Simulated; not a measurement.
**Run report: CH4OS3, single-point calculation**

- system: CH4OS3, SMILES OC(S)SS
- method: RKS r2SCAN0/def2-TZVPP

The geometry comes from this level: PBE0-D4/def2-TZVP.

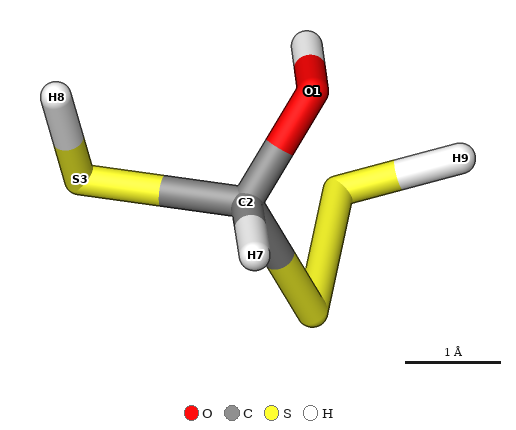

*The structure as given in the input (stick view, seen at a tilt; atoms are numbered from 1 in the order of the input).*

**The input**
```yaml
crystal:
  periodic: [false, false, false]
  atoms:
    - {symbol: O, position_ang: [0.804133, 0.217217, 0.981455]}
    - {symbol: C, position_ang: [0.632200, -0.425244, -0.218567]}
    - {symbol: S, position_ang: [-0.430305, -1.898907, -0.116068]}
    - {symbol: S, position_ang: [-0.067453, 0.638729, -1.551671]}
    - {symbol: S, position_ang: [-1.630193, 1.496380, -0.571092]}
    - {symbol: H, position_ang: [-0.075834, 0.473952, 1.294905]}
    - {symbol: H, position_ang: [1.619792, -0.697422, -0.594784]}
    - {symbol: H, position_ang: [0.239789, -2.463641, 0.905637]}
    - {symbol: H, position_ang: [-1.003628, 2.612636, -0.147014]}
basis:
  gaussian: {orbitals: def2-TZVPP}
hamiltonian: {xc: {name: r2SCAN0}}
```

Command:
```bash
dft run in.yaml --threads 4 --pin off --events-out ev --progress --plain --max-ram 10444MiB
```

**Output**
```
Functional definition: r2SCAN0
  name "r2SCAN0"
  cite "Bursch, Neugebauer, Ehlert & Grimme, J. Chem. Phys. 156, 134105 (2022) doi:10.1063/5.0086040"
  cite "Furness, Kaplan, Ning, Perdew & Sun, J. Phys. Chem. Lett. 11, 8208 (2020) doi:10.1021/acs.jpclett.0c02405"
  cite "Furness, Kaplan, Ning, Perdew & Sun, J. Phys. Chem. Lett. 11, 9248 (2020) doi:10.1021/acs.jpclett.0c03077"
  parent r2scan
  parameter a = 0.25
  parameter k0 = 0.174
  parameter k1 = 0.065
  parameter a1 = 4.9479
  exchange = (1 - a)*r2scan_x(k0 = k0, k1 = k1, a1 = a1) + a*exact_x
  correlation = r2scan_c
1512 factors; their error is unknown
mean field evaluation 1: about -35649.5503 eV, gradient 4.4e1 eV
mean field evaluation 2: about -35645.1991 eV, gradient 6.4e1 eV
mean field evaluation 4: about -35653.0231 eV, gradient 2.0e0 eV
mean field evaluation 8: about -35653.0286 eV, gradient 6.1e-2 eV
mean field evaluation 16: about -35653.0582 eV, gradient 1.1e-4 eV
mean field -35653.05817828 eV, -1310.2257215410 hartree, gradient 4.1e-5 eV, S^2 0.000000; 0 other end points of the search recorded, 0 dependent functions left out
reference -35653.05818665 eV, -1310.2257218486 hartree; 33, 33 occupied and 211, 211 virtual orbitals, 1512 factors
Total energy: -35653.05818665 eV, -1310.2257218486 hartree
```

**Results in brief**

```csv
quantity,value
outcome,converged
total energy,−35653.0582 eV
SCF solution under orbital rotations,stable
hardware,"4 threads of Arm Neoverse V2, 23 GiB of memory available, shared host"
wall time,6 s (CPU time 21 s)
peak memory,0.58 GiB
```
